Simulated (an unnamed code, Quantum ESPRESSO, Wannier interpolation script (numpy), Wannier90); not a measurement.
# SiRu: spin Hall conductivity from Wannier functions

Aim: the intrinsic spin Hall conductivity of SiRu and its change with filling.

Method: PBE, plane waves, spinors with spin–orbit coupling; Wannier interpolation on the unnamed code's states.

## (1) Set-up

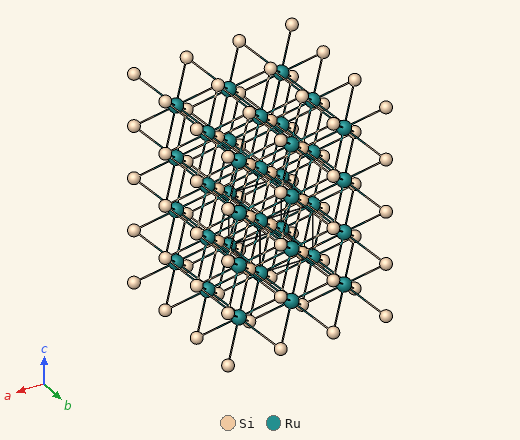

Start, viewed from a free direction; silicon light orange, ruthenium teal. 2×2×3 cells are drawn. Some periodic images of atoms are drawn too.

The cell is taken from the Materials Project. The cell comes from a database of computed structures and need not be a phase that has been made.

## (2) The state with spin–orbit coupling

A spin Hall current needs spin–orbit coupling here, so the states are spinors from the start. The run fixes the density and the energy scale for the windows of the Wannier step. A path through the zone is solved too, as a test for the model.

The input, input.yaml:

```yaml
crystal:
  lattice:
    - [2.91612407, 0.0, 0.0]
    - [0.0, 2.91612407, 0.0]
    - [0.0, 0.0, 2.91612407]
  atoms:
    - { symbol: Si, position: [0.5, 0.5, 0.5] }
    - { symbol: Ru, position: [0.0, 0.0, 0.0] }
kpoints:
  mp_grid: { grid: [7, 7, 7], shift: [0.5, 0.5, 0.5] }
  band_path:
    path:
      - [0.0, 0.0, 0.0]
      - [0.0, 0.5, 0.0]
      - [0.5, 0.5, 0.0]
      - [0.0, 0.0, 0.0]
      - [0.5, 0.5, 0.5]
      - [0.0, 0.5, 0.0]
    npoints: 15
scf:
  occupations: { method: fermi_dirac, width: 0.05 }
  n_extra_bands: 16
  max_iter: 120
hamiltonian:
  xc: pbe
magnetization:
  noncollinear: true
  spin_orbit: true
output:
  write_bands: true
  eigenvalues: true
checkpoint:
  write: ck
```

Command:

```sh
dft run input.yaml --threads 2 --pin off --max-ram 6144MiB --backend cpu --events-out ev --progress --plain --runs-dir out
```

Numbers of over 12 decimals in the logs are rounded to 6 here.

The program printed:

```text
scf.n_extra_bands = 16 over 20 filled bands (N_el = 20.0): the run solves 36 bands
Engine: dft, aarch64-unknown-linux-gnu
Pseudopotentials: kind: paw_fr
Pseudopotential: Si, paw_fr, valence charge 4, recommended cutoff 420 eV (normal), Si.paw#standard-fr
Pseudopotential: Ru, paw_fr, valence charge 16, recommended cutoff 420 eV (normal), Ru.paw#standard-fr
Functional definition: PBE
  parameter kappa = 0.804
  parameter beta = 0.066725
  exchange = pbe_x(kappa = kappa, mu = beta*pi^2/3)
  correlation = pbe_c(beta = beta)
non-collinear run that drives no moment, with spin-orbit: no starting moment large enough to seed its density (crystal.atoms[].spin), no starting occupations that ask for one, no magnetisation constraint and no magnetic field, so the semilocal B_xc is pinned to zero
Crystal: 2 atoms, lattice volume = 24.798 Å³
Basis set: ecut = 420 eV, 461 PW (Γ)
Bands: 36, of which v1, the nominal top of the filled ones, is band 20 counted from 1 (19 counted from 0)
Symmetry: 48 space group operations + 48 with time reversal
Magnetic group: BNS 221.93 (UNI 1595), of the structure as read, at distance tolerance 2.9e-5 Å
k-points: 20 of 343
Projection manifold: j_resolved (fully-relativistic pseudo-atomic orbitals)
Non-local potential: Si, projectors of the file, l = 0: 2, l = 1: 4, l = 2: 4
Non-local potential: Ru, projectors of the file, l = 0: 3, l = 1: 4, l = 2: 4, l = 3: 2
PAW form: soft (Blöchl's): semilocal exchange-correlation on the pseudo side does not see the compensation charge
PAW one-centre angular grid: Si, 110 points (default); XC on 64 Gauss nodes
PAW one-centre angular grid: Ru, 590 points (default); XC on 64 Gauss nodes
Initial density: superposition of atomic densities (chi_scale 0.1, normalization cell, long waves kept (reshape's long-wave potential 0.00 eV rms))
Initial wavefunctions: pseudopotential atomic-orbital guess
Functional: x = pbe(κ = 0.804, μ = 0.219515), c = pbe(β = 0.066725)
SCF iter   1: F=—  HF=-6518.230752 eV  |F-HF|=—  |Δ(HF+E_count)|=         —  Δρ=1.17e-1  dr2=3.93e0  dr2_m=0.00e0 (ungated)  ethr=3.10e-3  |M|=0.00e0 ∫|m|=0.00e0 μB  |m|>n=0.0e0 m-floor=0.0e0 τ_xc=0.0e0  β_m=0.30  ⟨swp⟩=6.2  Hψ=2094  notcnv=0  defer=44
preconditioner: auto → none  [insulator: Δε(μ)=0.243 eV  Ē_g=13.163 eV  σ=0.050 eV  W_gap=0.81  n_scr=6 (ndim 8)  ℏωp=25.8 eV  f_vac=0.000  D(μ)=0.18/eV (n_scr^D=0)  ε∞_Penn≈4.9]
SCF iter   2: F=—  HF=-6517.430387 eV  |F-HF|=—  |Δ(HF+E_count)|=   8.00e-1  Δρ=4.00e-2  dr2=2.95e-1  dr2_m=0.00e0 (ungated)  ethr=3.10e-3  |M|=0.00e0 ∫|m|=0.00e0 μB  |m|>n=0.0e0 m-floor=0.0e0 τ_xc=0.0e0  β_m=0.28  ⟨swp⟩=2.0  Hψ=684  notcnv=0  defer=192
SCF iter   3: F=—  HF=-6517.370598 eV  |F-HF|=—  |Δ(HF+E_count)|=   5.98e-2  Δρ=2.66e-2  dr2=7.83e-2  dr2_m=0.00e0 (ungated)  ethr=1.48e-3  |M|=0.00e0 ∫|m|=0.00e0 μB  |m|>n=0.0e0 m-floor=0.0e0 τ_xc=0.0e0  β_m=0.54  ⟨swp⟩=2.4  Hψ=469  notcnv=0  defer=180
SCF iter   4: F=—  HF=-6517.347137 eV  |F-HF|=—  |Δ(HF+E_count)|=   2.35e-2  Δρ=2.82e-3  dr2=5.43e-4  dr2_m=0.00e0 (ungated)  ethr=3.92e-4  |M|=0.00e0 ∫|m|=0.00e0 μB  |m|>n=0.0e0 m-floor=0.0e0 τ_xc=0.0e0  β_m=0.74  ⟨swp⟩=2.1  Hψ=503  notcnv=0  defer=178
SCF iter   5: F=—  HF=-6517.347056 eV  |F-HF|=—  |Δ(HF+E_count)|=   8.02e-5  Δρ=8.18e-4  dr2=1.01e-4  dr2_m=0.00e0 (ungated)  ethr=2.71e-6  |M|=0.00e0 ∫|m|=0.00e0 μB  |m|>n=0.0e0 m-floor=0.0e0 τ_xc=0.0e0  β_m=0.67  ⟨swp⟩=2.0  Hψ=466  notcnv=0  defer=178
SCF iter   6: F=—  HF=-6517.347023 eV  |F-HF|=—  |Δ(HF+E_count)|=   3.30e-5  Δρ=8.93e-5  dr2=5.59e-7  dr2_m=0.00e0 (ungated)  ethr=5.03e-7  |M|=0.00e0 ∫|m|=0.00e0 μB  |m|>n=0.0e0 m-floor=0.0e0 τ_xc=0.0e0  β_m=0.83  ⟨swp⟩=2.3  Hψ=413  notcnv=0  defer=178
SCF iter   7: F=—  HF=-6517.347027 eV  |F-HF|=—  |Δ(HF+E_count)|=   3.08e-6  Δρ=1.42e-5  dr2=7.23e-8  dr2_m=0.00e0 (ungated)  ethr=5.00e-10  |M|=0.00e0 ∫|m|=0.00e0 μB  |m|>n=0.0e0 m-floor=0.0e0 τ_xc=0.0e0  β_m=0.84  ⟨swp⟩=8.2  Hψ=1634  notcnv=0
SCF iter   8: F=-6517.347027 eV  HF=-6517.347027 eV  |F-HF|=1.36e-11  |Δ(HF+E_count)|=   1.57e-8  Δρ=4.54e-7  dr2=2.17e-11  dr2_m=0.00e0 (ungated)  ethr=3.61e-10  |M|=0.00e0 ∫|m|=0.00e0 μB  |m|>n=0.0e0 m-floor=0.0e0 τ_xc=0.0e0  ⟨swp⟩=1.0  Hψ=814  notcnv=0
SCF 1 converged in 8 iterations: F = -6517.347027 eV  dr2 = 2.17e-11
  greatest PAW one-centre occupation: 0.998 electrons in one spin orbital (limit 2), on the Ru atom at site 1 (counted from 0), in its partial waves of l = 0
NSCF: frozen V_eff on 76 k-points
SCF converged after 8 iterations
Magnetization: |M| = 0.0000 μB,  M = (+0.0000, +0.0000, +0.0000) μB
Absolute magnetization: 0.0000 μB (∫|m|)
  site 0: m = (+0.0000, +0.0000, +0.0000) μB, |m| = 0.0000 μB  (R = 1.04 Å)
  site 1: m = (+0.0000, +0.0000, +0.0000) μB, |m| = 0.0000 μB  (R = 1.04 Å)
Free energy (F): -6517.347027 eV
Harris-Foulkes:  -6517.347027 eV  (|F-HF|=1.36e-11)
Internal energy: -6517.346909 eV  (E = F + TS)
E sigma→0 (E₀):  -6517.346968 eV
Entropy (-TS):   -0.000118 eV (-0.059 meV/atom)
Fermi energy:    19.842283 eV
--- Per-component energies (eV) ---
  E_band       = -67.001134
  E_kinetic    = 563.223870
  E_local      = -1647.920949  (includes V_loc(G=0)·N_el)
  E_nonlocal   = 368.035719
  E_hartree    = 582.654412
  E_xc         = -249.148225
  E_vxc        = -290.640015  (∫ρ·V_xc dr)
  E_paw        = -3975.342160  (= ΣΔE_a)
  E_vpaw       = -225.008524  (= ΣTr[D̂ρ^β])
  E_aug_tail   = -0.000216  (compensation charges beyond the density's cutoff)
  E_ewald      = -2158.849359
  E_smearing   = -0.000118  (= −TS)
  E_closure    = 0.000000  (closes the sum)
  Σ components = -6517.347027   (vs F -6517.347027, Δ=0.00e0)
--- Band table (eV; the first three rows and the last of 20) ---
  k-point 0: bands = [... 16 lower, 18.3590, 18.3590, 18.4863, 18.4863, 22.3043, 22.3043, 22.4466, 22.4466, ... 12 higher]
  k-point 1: bands = [... 16 lower, 17.3722, 17.3722, 18.5370, 18.5370, 20.8804, 20.8804, 23.8593, 23.8593, ... 12 higher]
  k-point 2: bands = [... 16 lower, 16.7199, 16.7199, 18.7167, 18.7167, 20.4943, 20.4943, 25.3049, 25.3049, ... 12 higher]
  k-point 19: bands = [... 16 lower, 20.4067, 20.4067, 20.4067, 20.4067, 22.0621, 22.0621, 22.6255, 22.6255, ... 12 higher]
```

Wall time 4.2 s (2 threads of Arm Neoverse V2, shared host); peak memory 0.34 GiB; 8.2 s of CPU time.

The column dr2 measures how far the density is from self-consistency, as an energy; F and HF (Harris–Foulkes) agree once it is small.

Numbers from this step:

- Fermi energy: 19.84 eV

The run, held to time reversal, converged; its Fermi energy lies at 19.84 eV on this program's zero.

## (3) Overlaps and projections

The dense sums are done on a tight-binding model made from this coarse mesh. The frozen window covers the Fermi energy, where the model has to be best; the outer window reaches high to give the trial orbitals states to project on.

Trial orbitals: Si 3s, Si 3p, Ru 5s, Ru 5p and Ru 4d (26 spinor functions). The windows are counted from the Fermi energy of the run before: outer to 46.4 eV above it, frozen to 3.0 eV.

input.yaml, the sections that differ from step 2:

```yaml
kpoints:
  mp_grid: { grid: [7, 7, 7], shift: [0.5, 0.5, 0.5] }
checkpoint:
  read: ck
output:
  wannier:
    kmesh: [5, 5, 5]
    projections:
      - { species: Si, l: s, shell: 3 }
      - { species: Si, l: p, shell: 3 }
      - { species: Ru, l: s, shell: 5 }
      - { species: Ru, l: p, shell: 5 }
      - { species: Ru, l: d, shell: 4 }
    seedname: w
    disentanglement:
      window: [6.29, 66.28]
      frozen_window: [6.29, 22.84]
      conv_tol: 1.0e-07
      mix: 0.5
    minimise: true
    conv_tol: 1.0e-05
    max_iter: 1500
    write_tb: true
# crystal, scf, hamiltonian, magnetization: as in step 2
```

The program printed:

```text
Ru: the file doesn't list 5p, so it is added from the neutral free atom; the dataset's partial waves leave at most 2.3e-2 of an orbital's norm unspanned inside its sphere
[...]
Crystal: 2 atoms, lattice volume = 24.798 Å³
Basis set: ecut = 420 eV, 461 PW (Γ)
Bands: 36, of which v1, the nominal top of the filled ones, is band 20 counted from 1 (19 counted from 0)
Symmetry: 48 space group operations + 48 with time reversal
[...]
k-points: 20 of 343
Projection manifold: j_resolved (fully-relativistic pseudo-atomic orbitals)
[...]
Stability of the state it starts from, as read at its close in the noncollinear treatment: not read negative (Ritz values of 1 − χ₀K, real part plus size of imaginary part, from 0.99 to 1.2, by its mixing steps under the symmetry group of the SCF that read it)
[...]
iter 1 solved again at ethr=2.28e-6 eV; its pass at ethr=3.10e-3 eV (dr2=4.57e-4 eV) is discarded
SCF iter   1: F=—  HF=-6517.347028 eV  |F-HF|=—  |Δ(HF+E_count)|=         —  Δρ=5.85e-7  dr2=7.08e-11  dr2_m=0.00e0 (ungated)  ethr=2.28e-6  |M|=0.00e0 ∫|m|=0.00e0 μB  |m|>n=0.0e0 m-floor=0.0e0 τ_xc=0.0e0  β_m=0.30  ⟨swp⟩=3.2  Hψ=2898  notcnv=0
eigensolver tolerance schedule: the retry pair's looser diagonalisation over-reported the residual by 6451493.15 of it (diagonalisation noise at an unbounded share of the residual, at the tolerance the schedule requests for it); recorded, not acted on — ethr = c·dr2/N_el stays at c = 1.0e-1
[...]
SCF iter   2: F=—  HF=-6517.347027 eV  |F-HF|=—  |Δ(HF+E_count)|=   1.34e-6  Δρ=4.39e-7  dr2=4.58e-11  dr2_m=0.00e0 (ungated)  ethr=1.00e-12  |M|=0.00e0 ∫|m|=0.00e0 μB  |m|>n=0.0e0 m-floor=0.0e0 τ_xc=0.0e0  β_m=0.25  ⟨swp⟩=6.3  Hψ=1449  notcnv=0
SCF iter   3: F=-6517.347027 eV  HF=-6517.347027 eV  |F-HF|=4.55e-12  |Δ(HF+E_count)|=  4.55e-12  Δρ=3.07e-7  dr2=1.09e-11  dr2_m=0.00e0 (ungated)  ethr=1.00e-12  |M|=0.00e0 ∫|m|=0.00e0 μB  |m|>n=0.0e0 m-floor=0.0e0 τ_xc=0.0e0  ⟨swp⟩=1.0  Hψ=802  notcnv=0
SCF 1 converged in 3 iterations: F = -6517.347027 eV  dr2 = 1.09e-11
[...]
NSCF: frozen V_eff on 12 k-points
the Wannier pass solved 12 of the 125 points of its mesh, and has the states at the others by symmetry: states obtained by the crystal's operations at points that were solved too leave a residual of 3.57e-13 eV (read by the count's bands and the next), within 5.56e-6 eV
[...]
SCF converged after 3 iterations
Magnetization: |M| = 0.0000 μB,  M = (+0.0000, +0.0000, +0.0000) μB
Absolute magnetization: 0.0000 μB (∫|m|)
  site 0: m = (+0.0000, +0.0000, +0.0000) μB, |m| = 0.0000 μB  (R = 1.04 Å)
  site 1: m = (+0.0000, +0.0000, +0.0000) μB, |m| = 0.0000 μB  (R = 1.04 Å)
Free energy (F): -6517.347027 eV
[...]
Internal energy: -6517.346909 eV  (E = F + TS)
E sigma→0 (E₀):  -6517.346968 eV
Entropy (-TS):   -0.000118 eV (-0.059 meV/atom)
Fermi energy:    19.842282 eV
[...]
--- Band table (eV; the first three rows and the last of 20) ---
  k-point 0: bands = [... 16 lower, 18.3590, 18.3590, 18.4863, 18.4863, 22.3043, 22.3043, 22.4466, 22.4466, ... 12 higher]
  k-point 1: bands = [... 16 lower, 17.3722, 17.3722, 18.5370, 18.5370, 20.8804, 20.8804, 23.8593, 23.8593, ... 12 higher]
  k-point 2: bands = [... 16 lower, 16.7199, 16.7199, 18.7167, 18.7167, 20.4943, 20.4943, 25.3049, 25.3049, ... 12 higher]
  k-point 19: bands = [... 16 lower, 20.4067, 20.4067, 20.4067, 20.4067, 22.0621, 22.0621, 22.6255, 22.6255, ... 12 higher]
Wannier search: line search 1 of at most 1500: gauge-dependent spread (as the search counts it) 13.3719059 Å², largest recent change 6.4e0 Å² and fall left 1.1e-1 Å² against conv_tol 1.0e-5 Å², 0 stops escaped
```

It took 18 s on 2 threads; peak memory 0.6 GiB; 32 s of CPU time.

This step gave:

```yaml
gauge_invariant_spread: 20.14 Å²
total_spread: 25.90 Å²
line_searches_of_the_spread: 56
subspace_iterations: 141
mean_miss_of_frozen_states_between_mesh_points: 0.01892 eV
```

The run warns that some states missed the solver's threshold; the test on the path below shows whether that reached the model.

## (4) Berry-phase sums

Now the model is summed over the zone. Several meshes show the convergence; the finer ones use the symmetry of the state to skip equivalent points.

A script picks the subspace from the projections, lowers the spread by a short descent, and takes spin and orbital operators from the orthonormalised projections. Pairs of states closer than 0.02 eV are damped in the spin and orbital sums (the key broadening serves the optics alone). Meshes are rounded to multiples of the Wannier mesh, and the results are averaged over the point group, which imposes its zeros and equalities. The tops of the windows are set anew from the energies on the Wannier mesh. 

The input, berry.in:

```
seed = w
model = projections
fermi_energy = 19.84228
temperature = 100
threads = 2
electrons = 12
meshes = 35 35 35  70 70 70  110 110 110
reduce_mesh = true
outer_window = 6.29 66.13
frozen_window = 6.29 22.84
subspace_iterations = 15
spread_steps = 150
start = atomic
broadening = 0.2
bands_file = bands.tsv
path = 0 0 0  0 0.5 0  0.5 0.5 0  0 0 0  0.5 0.5 0.5  0 0.5 0
check_window = 1.5
```

Command:

```sh
python berry.py berry.in
```

The program printed:

```text
Wannier interpolation of Berry-phase quantities

 bands 80, functions 26, k-points 125 (5 5 5), neighbours 6
 states in the outer window: 64 to 70; frozen: 12 to 18
 subspace: Omega_I = 19.6644 A^2 after 15 iterations; least singular value of the projections 7.45e-02; spread descent 150 steps; share on the trial orbitals 0.9832
 total spread 25.5590 A^2
   n      centre (A)                     spread (A^2)
   1    1.0910    1.7004    1.2639     0.9007
   2    1.7494    1.1376    1.2501     0.9013
   3    1.4428    1.5011    1.9335     0.9061
   4    1.4981    1.4256    1.9334     0.9060
   5    1.8774    1.6298    1.2983     0.9012
   6    1.0023    1.3710    1.3356     0.9021
[...]
sums are averaged over 96 operations of the point group (48 with time reversal)
 Fermi level of the model for 12 electrons at 100 K: 19.7586 eV (-84 meV from the typed one)

 bands on the path within 1.5 eV of the Fermi level: miss against the run's own, r.m.s. 42.1 meV, largest 164 meV (512 levels)
 model ready after 18 s

 anomalous Hall conductivity at the Fermi level (S/cm)
   mesh            T = 0: yz          zx          xy    |  T: yz          zx          xy       seconds   points summed
   35   35   35          0.0         0.0         0.0  |         0.0         0.0         0.0      23.4     42875
   70   70   70          0.0         0.0         0.0  |         0.0         0.0         0.0       8.2     15000
  110  110  110          0.0         0.0         0.0  |         0.0         0.0         0.0      24.9     45500
 mesh 35 35 35: spin Hall z:xy x:yz y:zx     262.1     262.1     262.1; orbital    1696.8    1696.8    1696.8; Nernst   0.000   0.000   0.000
 mesh 70 70 70: spin Hall z:xy x:yz y:zx     283.0     283.0     283.0; orbital    1694.1    1694.1    1694.1; Nernst   0.000   0.000   0.000
 mesh 110 110 110: spin Hall z:xy x:yz y:zx     252.2     252.2     252.2; orbital    1697.8    1697.8    1697.8; Nernst   0.000   0.000   0.000
 largest part removed by the averaging on the shifted mesh 35 35 35 (noise of model and mesh): ahc 10, shc 43, ohc 62

 at the Fermi level, T = 100 K: states below 12.000, density of states 0.235 /eV a cell
[...]
plasma energies xx yy zz (eV):    5.708    5.708    5.708
[...]
spin Hall conductivity ((hbar/e) S/cm); rows current, columns field
   x         0.0        0.0        0.0
             0.0        0.0      252.2
             0.0     -252.2        0.0
   y         0.0        0.0     -252.2
             0.0        0.0        0.0
           252.2        0.0        0.0
   z         0.0      252.2        0.0
          -252.2        0.0        0.0
             0.0        0.0        0.0
 orbital (atom-centred) Hall conductivity ((hbar/e) S/cm); rows current, columns field
   x         0.0        0.0        0.0
             0.0        0.0     1697.8
             0.0    -1697.8        0.0
   y         0.0        0.0    -1697.8
             0.0        0.0        0.0
          1697.8        0.0        0.0
   z         0.0     1697.8        0.0
         -1697.8        0.0        0.0
             0.0        0.0        0.0
[...]
done after 74 s
```

The job ended after 74 s (2 threads; peak memory 0.41 GiB).

Counting electrons on the dense mesh moves the Fermi energy by -84 meV from the typed one; the mesh and smearing of the self-consistent run and the miss of the model all enter. All sums of the script use the moved value.

The model follows the run's bands within 1.5 eV of the Fermi energy to 42 meV r.m.s. and 164 meV at worst, inside the 50 and 400 meV that were set as limits.

Wannier model against the run's bands. The electronic bands at the labelled points (eV, zero at the Fermi level of the self-consistent run; # counts the bands kept):

```tsv
point	#7	#8	#9	#10	#11	#12	#13	#14
Γ	-1.20	-1.20	-0.98	-0.98	2.27	2.27	2.53	2.53
X	-3.50	-3.50	-0.78	-0.78	0.96	0.97	9.66	9.66
M	-2.78	-2.78	-2.67	-2.67	0.47	0.47	3.38	3.38
Γ	-1.20	-1.20	-0.98	-0.98	2.27	2.27	2.53	2.53
R	0.73	0.73	0.73	0.73	2.85	2.85	3.56	3.56
X	-3.50	-3.50	-0.78	-0.78	0.96	0.97	9.66	9.66
```

The same for DFT:

```tsv
point	#7	#8	#9	#10	#11	#12	#13	#14
Γ	-1.20	-1.20	-0.98	-0.98	2.27	2.27	2.53	2.53
X	-3.50	-3.50	-0.78	-0.78	0.97	0.97	5.21	5.21
M	-2.77	-2.77	-2.66	-2.66	0.46	0.46	3.10	3.10
Γ	-1.20	-1.20	-0.98	-0.98	2.27	2.27	2.53	2.53
R	0.56	0.56	0.56	0.56	2.22	2.22	2.78	2.78
X	-3.50	-3.50	-0.78	-0.78	0.97	0.97	5.21	5.21
```

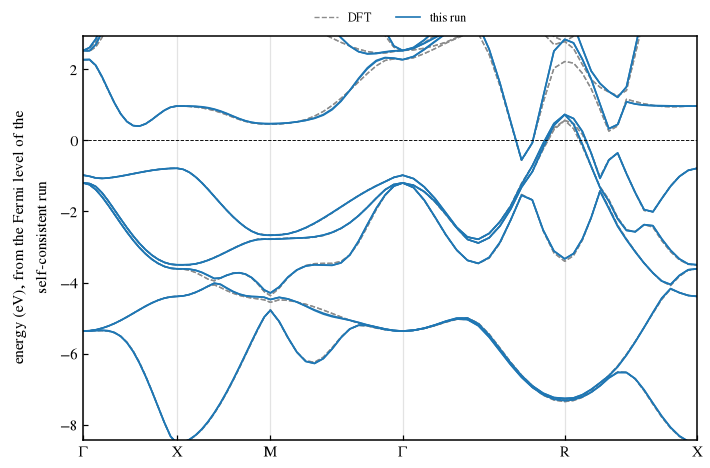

Electronic bands along the path; dashed: DFT.

On the meshes from coarse to fine the spin Hall component z:xy at 100 K reads 262, 283 and 252 (hbar/e) S/cm. The last step changes it by about 12 %, so the sum is not converged.

T = 100 K, mesh [110, 110, 110]. The spin Hall conductivity, z:xy = x:yz = y:zx by shift of the Fermi energy, zero at the neutral filling:

```tsv
shift of the Fermi energy (eV)	spin Hall conductivity, z:xy = x:yz = y:zx ((hbar/e) S/cm)
-1.50	225
-1.25	58
-1.00	21.6
-0.75	96
-0.50	136
-0.25	348
0.00	252
0.25	6.6
0.50	11.7
0.75	78.5
1.00	138
1.25	323
1.50	69
```

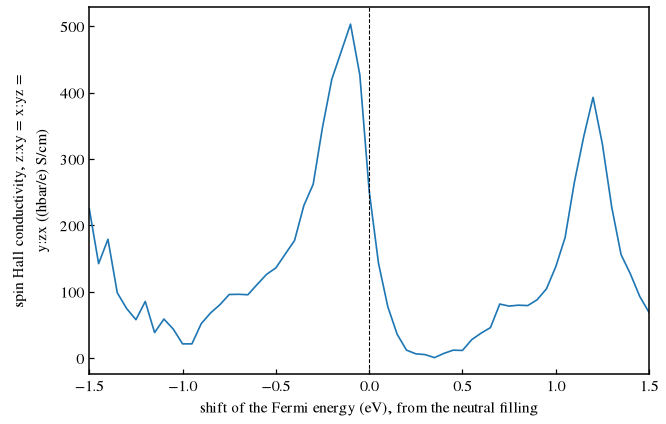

Spin Hall conductivity, z:xy = x:yz = y:zx, plotted against shift of the Fermi energy.

Lorentzian half width 0.2 eV; sound only where both levels lie in the frozen window. The interband conductivity, Re xx = Re yy = Re zz by photon energy:

```tsv
photon energy (eV)	interband conductivity, Re xx = Re yy = Re zz (S/cm)
0.000	3217
0.500	2469
1.000	1919
1.500	2574
2.000	3545
2.500	4853
3.000	7008
3.500	6883
4.000	5848
4.500	5430
5.000	4173
5.500	4090
6.000	4535
```

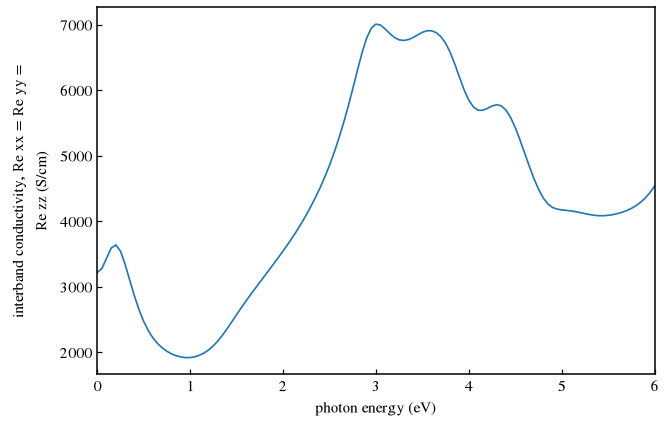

Interband conductivity, Re xx = Re yy = Re zz, plotted against photon energy.

(Part 1 of 2 ends here.)

[Logs and program files are shortened in this print: banners, set-up blocks, solver, clock and traceback lines can be left out without a mark of their own.]

[Logs are printed without paths, hosts, clocks, repeated set-up lines and the standing remarks that a program may print on its own settings, such as how far it seeks lower states.]

[Hosts, paths, dates, database ids (printed as entryN), source tags and the programs' standing remarks are cut or masked in the printed files.]

[Where a cell is said to come from a database of computed structures, the database is the Materials Project.]

[Lattice constants of own cells that a recipe calls measured were typed without a cited source.]

[This study's Quantum ESPRESSO runs used version 7.5.]
